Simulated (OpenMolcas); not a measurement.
# Cr³⁺: multiconfigurational calculation

- system: Cr³⁺, among 6 point charges of −2.2 e at 2.01 Å, octahedron (Oh), whose field is part of the energies.
- method: state-averaged CASSCF, active space 3 electrons in the shell 3d, basis ANO-RCC-VTZP, DKH2 scalar Hamiltonian, spin-orbit coupling by RASSI with atomic mean-field integrals (OpenMolcas)

## Key numbers

- outcome: converged
- energy of the lowest spin-free term: −1058.22866 hartree
- energy of the lowest spin-orbit level: −1058.22884 hartree
- largest spread among components of a term: 0.0 cm⁻¹
- hardware: 1 thread of Arm Neoverse V2, 112 GiB of memory available, shared host
- wall time: 9.9 s

## Remarks

Without dynamic correlation the splittings between terms come out too large, often by 20 to 50 %. Limits: point charges lack covalency, field too small at true ligand charges.

## Input file
```
&GATEWAY
Coord
1

Cr 0.0 0.0 0.0
Basis=ANO-RCC-VTZP
Group=XYZ
NoMove
AngMom=0.0 0.0 0.0
AMFI
XField
3 Angstrom 0
2.010000 0.000000 0.000000 -2.200000
0.000000 2.010000 0.000000 -2.200000
0.000000 0.000000 2.010000 -2.200000
&SEWARD
&RASSCF
FileOrb=start.orb
Symmetry=1
Spin=4
nActEl=3 0 0
Inactive=3 6
Ras2=5 0
CIRoot=10 10 1
SDav=10
CIMx=300
Iter=120 100
PrWF=0.3
OrbListing=Nothing
MaxOrb=0
>>> COPY $Project.JobIph JOB001
&RASSCF
FileOrb=start.orb
Symmetry=1
Spin=2
nActEl=3 0 0
Inactive=3 6
Ras2=5 0
CIRoot=40 40 1
SDav=40
CIMx=300
Iter=120 100
PrWF=0.3
OrbListing=Nothing
MaxOrb=0
>>> COPY $Project.JobIph JOB002
&RASSI
NrOfJobIphs=2 10 40
1 2 3 4 5 6 7 8 9 10
1 2 3 4 5 6 7 8 9 10 11 12 13 14 15 16 17 18 19 20 21 22 23 24 25 26 27
28 29 30 31 32 33 34 35 36 37 38 39 40
IphNames
JOB001
JOB002
EJob
SpinOrbit
DIPRint=1.0
SOCoupling=1000.0
Subsets=2
Property=9
'ANGMOM' 1 'ANGMOM' 2 'ANGMOM' 3 'MLTPL  1' 1 'MLTPL  1' 2 'MLTPL  1' 3
'AMFI' 1 'AMFI' 2 'AMFI' 3
SOProperty=3
'ANGMOM' 1 'ANGMOM' 2 'ANGMOM' 3
```

The file start.orb holds starting orbitals from an earlier step. A driver script formed the levels outside the program, from RASSI's spin-orbit matrix and the active-space energies, averaged over the components of each term or state.

Command:
```bash
OMP_NUM_THREADS=1 MOLCAS_MEM=1689 MOLCAS_PROJECT=a pymolcas a.inp > a.log  # once for each step of the input, in one work folder
```

## Log (extracts)
```
--- SEWARD ---
Basis set label: CR.ANO-RCC...6S5P3D2F1G.

      Electronic valence basis set:
      ------------------
      Associated Effective Charge  24.000000 au
      Associated Actual Charge     24.000000 au
      Nuclear Model: Point charge

      Shell  nPrim  nBasis  Cartesian Spherical Contaminant
         s      21       6        X
         p      15       5        X
         d      10       3                 X
         f       6       2                 X
         g       4       1                 X
                  Relativistic Douglas-Kroll-Hess integrals:
                    - DKH order of Hamiltonian: 2
                    - DKH order of Properties : 0
                  Atomic mean-field integrals
--- RASSCF ---
Wave function specifications:
      -----------------------------

      Number of closed shell electrons          18
      Number of electrons in active shells       3
      Max number of holes in RAS1 space          0
      Max nr of electrons in RAS3 space          0
      Number of inactive orbitals                9
      Number of active orbitals                  5
      Number of secondary orbitals              45
      Spin quantum number                      1.5
      State symmetry                             1
Orbital specifications:
      -----------------------

      Symmetry species                           1   2
                                                ag  au
      Frozen orbitals                            0   0
      Inactive orbitals                          3   6
      Active orbitals                            5   0
      RAS1 orbitals                              0   0
      RAS2 orbitals                              5   0
      RAS3 orbitals                              0   0
      Secondary orbitals                        22  23
      Deleted orbitals                           0   0
      Number of basis functions                 30  29
      Number of CSFs                            10
      Number of root(s) required                10
      Iter CI   SX   CI       RASSCF       Energy    max ROT     max BLB   max BLB  Level Ln srch  Step   QN
          iter iter root      energy       change     param      element    value   shift minimum  type update
 Nr of preliminary CI iterations:   1
      Total energies have been shifted. Add                -1000.00 au
        1   1   10    0   -57.92584832    0.00E+00   2.33E-01*   4  10 2 -3.81E-01*  0.16   0.00    SX    NO
        2   1   11    0   -58.16094291   -2.35E-01*  2.31E-02    6  12 2  1.86E-01*  0.43   0.00    SX    NO
        3   1   10    0   -58.17867533   -1.77E-02*  1.60E-02    4  10 2 -3.56E-02*  0.35   0.00    SX    NO
        4   1    9    0   -58.18002597   -1.35E-03*  3.94E-03    6  12 2  1.63E-02*  0.38   0.00    SX    NO
        5   1    8    0   -58.18016686   -1.41E-04* -1.14E-03    4  10 2 -4.11E-03*  0.37   0.76    QN   YES
        6   1    7    0   -58.18018244   -1.56E-05* -6.44E-05    3  10 1  1.94E-04*  0.37   1.01    QN   YES
        7   1    6    0   -58.18018250   -5.79E-08* -1.76E-05    3  10 1  6.00E-05   0.37   1.31    QN   YES
        8   1    3    0   -58.18018250   -3.79E-09  -3.32E-07    4   7 2 -1.66E-06   0.37   1.01    QN   YES
      Convergence after  8 iterations
        9   1    3    0   -58.18018250   -4.77E-12  -3.32E-07    5  14 2  3.93E-07   0.37   1.01    QN   YES
      Natural orbitals and occupation numbers for root  1
      sym 1:   1.000000   1.000000   0.000000   1.000000   0.000000
      Natural orbitals and occupation numbers for root  2
      sym 1:   0.000181   0.999819   0.000181   1.000000   0.999819
      Natural orbitals and occupation numbers for root  3
      sym 1:   1.000000   0.954966   0.954966   0.045034   0.045034
::    RASSCF root number  1 Total energy:  -1058.22866493
::    RASSCF root number  2 Total energy:  -1058.20824061
::    RASSCF root number  3 Total energy:  -1058.20824061
::    RASSCF root number  4 Total energy:  -1058.20824061
::    RASSCF root number  5 Total energy:  -1058.19258983
::    RASSCF root number  6 Total energy:  -1058.19258983
::    RASSCF root number  7 Total energy:  -1058.19258983
::    RASSCF root number  8 Total energy:  -1058.12355626
::    RASSCF root number  9 Total energy:  -1058.12355626
::    RASSCF root number 10 Total energy:  -1058.12355626
--- RASSCF ---
Wave function specifications:
      -----------------------------

      Number of closed shell electrons          18
      Number of electrons in active shells       3
      Max number of holes in RAS1 space          0
      Max nr of electrons in RAS3 space          0
      Number of inactive orbitals                9
      Number of active orbitals                  5
      Number of secondary orbitals              45
      Spin quantum number                      0.5
      State symmetry                             1
Orbital specifications:
      -----------------------

      Symmetry species                           1   2
                                                ag  au
      Frozen orbitals                            0   0
      Inactive orbitals                          3   6
      Active orbitals                            5   0
      RAS1 orbitals                              0   0
      RAS2 orbitals                              5   0
      RAS3 orbitals                              0   0
      Secondary orbitals                        22  23
      Deleted orbitals                           0   0
      Number of basis functions                 30  29
      Number of CSFs                            40
      Number of root(s) required                40
      Iter CI   SX   CI       RASSCF       Energy    max ROT     max BLB   max BLB  Level Ln srch  Step   QN
          iter iter root      energy       change     param      element    value   shift minimum  type update
 Nr of preliminary CI iterations:   1
      Total energies have been shifted. Add                -1000.00 au
        1   1    8    0   -58.06412105    0.00E+00  -1.73E-02    4  12 1 -1.19E-02*  0.36   0.00    SX    NO
        2   1    9    0   -58.06503674   -9.16E-04* -1.07E-03    4  12 2 -1.10E-02*  0.35   0.00    SX    NO
        3   1    8    0   -58.06509426   -5.75E-05* -1.08E-03    2  10 2 -1.27E-03*  0.35   0.00    SX    NO
        4   1    8    0   -58.06509931   -5.05E-06*  1.08E-04    4  12 2 -1.02E-03*  0.35   0.00    SX    NO
        5   1    7    0   -58.06509980   -4.84E-07* -7.94E-05    4  12 2  1.65E-04*  0.35   0.81    QN   YES
        6   1    6    0   -58.06509985   -5.39E-08*  1.38E-05    3  10 1 -1.50E-05   0.35   1.10    QN   YES
        7   1    4    0   -58.06509985   -1.13E-09  -7.67E-07    3  10 1 -3.22E-06   0.35   1.07    QN   YES
      Convergence after  7 iterations
        8   1    4    0   -58.06509985   -1.25E-11  -7.67E-07    6  10 2 -1.50E-07   0.35   1.07    QN   YES
      Natural orbitals and occupation numbers for root  1
      sym 1:   0.993776   0.897415   0.077933   0.922071   0.108805
      Natural orbitals and occupation numbers for root  2
      sym 1:   0.881732   0.953437   0.108805   0.978093   0.077933
      Natural orbitals and occupation numbers for root  3
      sym 1:   0.844702   0.913482   0.193431   0.942992   0.105393
::    RASSCF root number  1 Total energy:  -1058.13887215
::    RASSCF root number  2 Total energy:  -1058.13887215
::    RASSCF root number  3 Total energy:  -1058.13583715
::    RASSCF root number  4 Total energy:  -1058.13583715
::    RASSCF root number  5 Total energy:  -1058.13583715
::    RASSCF root number  6 Total energy:  -1058.12869727
::    RASSCF root number  7 Total energy:  -1058.12202512
::    RASSCF root number  8 Total energy:  -1058.12202512
::    RASSCF root number  9 Total energy:  -1058.12202512
::    RASSCF root number 10 Total energy:  -1058.10775560
::    RASSCF root number 11 Total energy:  -1058.10775560
::    RASSCF root number 12 Total energy:  -1058.10775560
::    RASSCF root number 13 Total energy:  -1058.10717503
::    RASSCF root number 14 Total energy:  -1058.10717503
::    RASSCF root number 15 Total energy:  -1058.10717503
::    RASSCF root number 16 Total energy:  -1058.09850645
::    RASSCF root number 17 Total energy:  -1058.09850645
::    RASSCF root number 18 Total energy:  -1058.09048137
::    RASSCF root number 19 Total energy:  -1058.09048137
::    RASSCF root number 20 Total energy:  -1058.09048137
::    RASSCF root number 21 Total energy:  -1058.08598479
::    RASSCF root number 22 Total energy:  -1058.08598479
::    RASSCF root number 23 Total energy:  -1058.08598479
::    RASSCF root number 24 Total energy:  -1058.07883766
::    RASSCF root number 25 Total energy:  -1058.07883766
::    RASSCF root number 26 Total energy:  -1058.07883766
::    RASSCF root number 27 Total energy:  -1058.06620164
::    RASSCF root number 28 Total energy:  -1058.06620164
::    RASSCF root number 29 Total energy:  -1058.02421939
::    RASSCF root number 30 Total energy:  -1058.02119087
--- RASSI ---
SPIN-FREE ENERGIES:
  (Shifted by EMIN (a.u.) =      -1058.2286649287)

 SF State       Relative EMIN(au)   Rel lowest level(eV)    D:o, cm**(-1)      L_eff

     1             0.0000000000        0.0000000000              0.0000         3.0
     2             0.0204243235        0.5557741555           4482.6209         3.0
     3             0.0204243235        0.5557741555           4482.6209         3.0
     4             0.0204243235        0.5557741555           4482.6209         3.0
     5             0.0360750942        0.9816533227           7917.5680         3.0
     6             0.0360750942        0.9816533227           7917.5680         3.0
     7             0.0360750942        0.9816533227           7917.5680         3.0
    11             0.0897927825        2.4433860875          19707.2378         4.0
    12             0.0897927825        2.4433860875          19707.2378         4.0
    13             0.0928277788        2.5259725440          20373.3425         4.1
    14             0.0928277788        2.5259725440          20373.3425         4.1
    15             0.0928277788        2.5259725440          20373.3425         4.1
    16             0.0999676625        2.7202586769          21940.3659         4.0
     8             0.1051086654        2.8601524933          23068.6856         1.0
     9             0.1051086654        2.8601524933          23068.6856         1.0
    10             0.1051086654        2.8601524933          23068.6856         1.0
    17             0.1066398077        2.9018169977          23404.7325         3.8
    18             0.1066398077        2.9018169977          23404.7325         3.8
    19             0.1066398077        2.9018169977          23404.7325         3.8
    20             0.1209093335        3.2901105740          26536.5314         4.5
    21             0.1209093335        3.2901105740          26536.5314         4.5
    22             0.1209093335        3.2901105740          26536.5314         4.5
    23             0.1214898957        3.3059084779          26663.9501         3.9
    24             0.1214898957        3.3059084779          26663.9501         3.9
    25             0.1214898957        3.3059084779          26663.9501         3.9
    26             0.1301584792        3.5417926504          28566.4842         4.0
    27             0.1301584792        3.5417926504          28566.4842         4.0
    28             0.1381835635        3.7601663203          30327.7867         3.6
    29             0.1381835635        3.7601663203          30327.7867         3.6
    30             0.1381835635        3.7601663203          30327.7867         3.6
    31             0.1426801393        3.8825243789          31314.6710         4.7
    32             0.1426801393        3.8825243789          31314.6710         4.7
    33             0.1426801393        3.8825243789          31314.6710         4.7
    34             0.1498272719        4.0770077653          32883.2853         3.1
    35             0.1498272719        4.0770077653          32883.2853         3.1
    36             0.1498272719        4.0770077653          32883.2853         3.1
    37             0.1624632879        4.4208512770          35656.5702         3.5
    38             0.1624632879        4.4208512770          35656.5702         3.5
    39             0.2044455427        5.5632466300          44870.6101         3.0
    40             0.2074740599        5.6456567798          45535.2928         3.0
Eigenvalues of complex Hamiltonian:
   -----------------------------------
  (Shifted by EMIN (a.u.) =      -1058.2286649287)

 SO State       Relative EMIN(au)   Rel lowest level(eV)    D:o, cm**(-1)     J-value

     1            -0.0001719115        0.0000000000              0.0000         2.6
     2            -0.0001719115        0.0000000000              0.0000         2.7
     3            -0.0001719115        0.0000000000              0.0000         2.7
     4            -0.0001719115        0.0000000000              0.0000         2.6
     5             0.0198404504        0.5445641092           4392.2057         2.5
     6             0.0198404504        0.5445641092           4392.2057         2.5
     7             0.0201803284        0.5538126610           4466.8004         2.7
     8             0.0201803284        0.5538126610           4466.8004         2.7
     9             0.0201803284        0.5538126610           4466.8004         2.7
    10             0.0201803284        0.5538126610           4466.8004         2.7
    11             0.0205144505        0.5629045851           4540.1317         2.6
    12             0.0205144505        0.5629045851           4540.1317         2.6
    13             0.0205144505        0.5629045851           4540.1317         2.9
    14             0.0205144505        0.5629045851           4540.1317         2.9
    15             0.0206904473        0.5676937037           4578.7585         2.9
    16             0.0206904473        0.5676937037           4578.7585         2.9
    17             0.0351308225        0.9606363304           7748.0545         2.3
    18             0.0351308225        0.9606363304           7748.0545         2.3
    19             0.0352881288        0.9649168521           7782.5793         2.4
    20             0.0352881288        0.9649168521           7782.5793         2.4
    21             0.0352881288        0.9649168521           7782.5793         2.6
    22             0.0352881288        0.9649168521           7782.5793         2.6
    23             0.0367623808        1.0050332937           8106.1402         3.6
    24             0.0367623808        1.0050332937           8106.1402         3.6
    25             0.0367623808        1.0050332937           8106.1402         2.6
    26             0.0367623808        1.0050332937           8106.1402         2.6
    27             0.0376203153        1.0283788798           8294.4350         3.5
    28             0.0376203153        1.0283788798           8294.4350         3.5
    29             0.0895678416        2.4419430838          19695.5992         2.8
    30             0.0895678416        2.4419430838          19695.5992         2.8
    31             0.0895678416        2.4419430838          19695.5992         3.4
    32             0.0895678416        2.4419430838          19695.5992         3.4
    33             0.0926813803        2.5266667879          20378.9420         3.1
    34             0.0926813803        2.5266667879          20378.9420         3.1
    35             0.0926813803        2.5266667879          20378.9420         3.8
    36             0.0926813803        2.5266667879          20378.9420         3.8
    37             0.0930589512        2.5369410141          20461.8092         3.0
    38             0.0930589512        2.5369410141          20461.8092         3.0
    39             0.1002147022        2.7316589188          22032.3150         3.4
    40             0.1002147022        2.7316589188          22032.3150         3.4
    41             0.1039848176        2.8342489842          22859.7597         0.5
Weights of the five most important spin-orbit-free states for each spin-orbit state.

 SO State  Total energy (au)           Spin-free states, spin, and weights
 -------------------------------------------------------------------------------------------------------
    1        -0.000172       1 1.5  0.9929    4 1.5  0.0031    2 1.5  0.0027    3 1.5  0.0010   18 0.5  0.0001
    2        -0.000172       1 1.5  0.9929    4 1.5  0.0030    3 1.5  0.0025    2 1.5  0.0013   17 0.5  0.0001
    3        -0.000172       1 1.5  0.9929    3 1.5  0.0033    4 1.5  0.0021    2 1.5  0.0014   17 0.5  0.0001
    4        -0.000172       1 1.5  0.9929    2 1.5  0.0036    3 1.5  0.0023    4 1.5  0.0009   19 0.5  0.0001
    5         0.019840       4 1.5  0.3325    3 1.5  0.3325    2 1.5  0.3325    5 1.5  0.0008    6 1.5  0.0008
    6         0.019840       4 1.5  0.3325    3 1.5  0.3325    2 1.5  0.3325    5 1.5  0.0008    6 1.5  0.0008
    7         0.020180       4 1.5  0.4741    2 1.5  0.3599    3 1.5  0.1499    1 1.5  0.0065    5 1.5  0.0039
    8         0.020180       4 1.5  0.4761    2 1.5  0.3585    3 1.5  0.1493    1 1.5  0.0065    5 1.5  0.0039
    9         0.020180       3 1.5  0.5060    2 1.5  0.2961    4 1.5  0.1819    1 1.5  0.0065    6 1.5  0.0042
   10         0.020180       3 1.5  0.5066    2 1.5  0.2974    4 1.5  0.1798    1 1.5  0.0065    6 1.5  0.0042
   11         0.020514       3 1.5  0.4072    4 1.5  0.4070    2 1.5  0.1744    7 1.5  0.0054    5 1.5  0.0026
   12         0.020514       4 1.5  0.4168    3 1.5  0.3967    2 1.5  0.1752    7 1.5  0.0053    6 1.5  0.0028
```

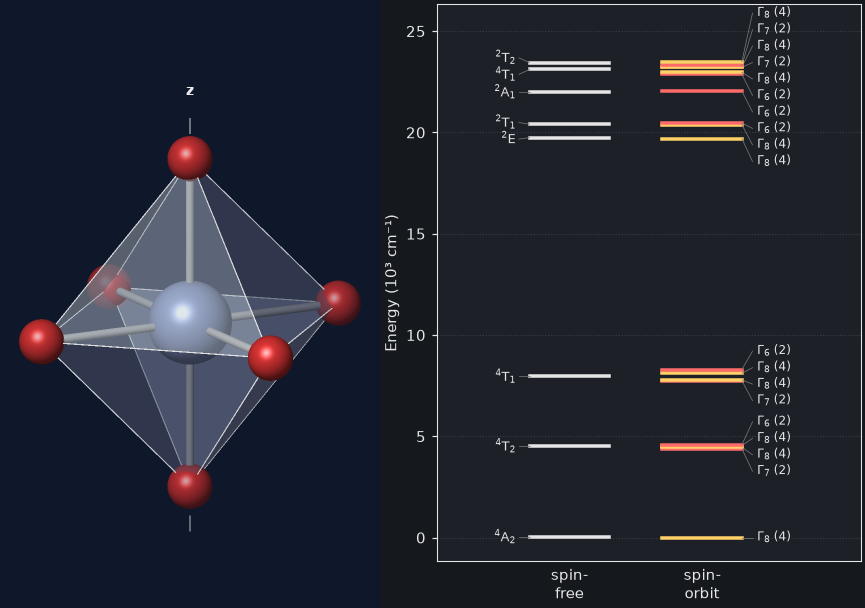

Fig. 1: Cr³⁺ (3d³) among 6 point charges of −2.2 e at 2.01 Å, arranged as: octahedron (Oh), with its levels. Labels give the representation in O, Td, D4 or D3 as the site allows (double group for half-integer spin) where it could be assigned and, in brackets, the degeneracy; spin-free states, where drawn, share the zero of the spin-orbit levels. The ground level is Γ₈, 4-fold degenerate, 100 % from states of spin multiplicity 4. The next level lies at 4,390 cm⁻¹ (Γ₇). The lowest spin-free state is ⁴A₂, from the free-ion F term; of the same spin there follow at 4,480 cm⁻¹ (⁴T₂), 7,920 cm⁻¹ (⁴T₁) and 23,100 cm⁻¹ (⁴T₁) above it.
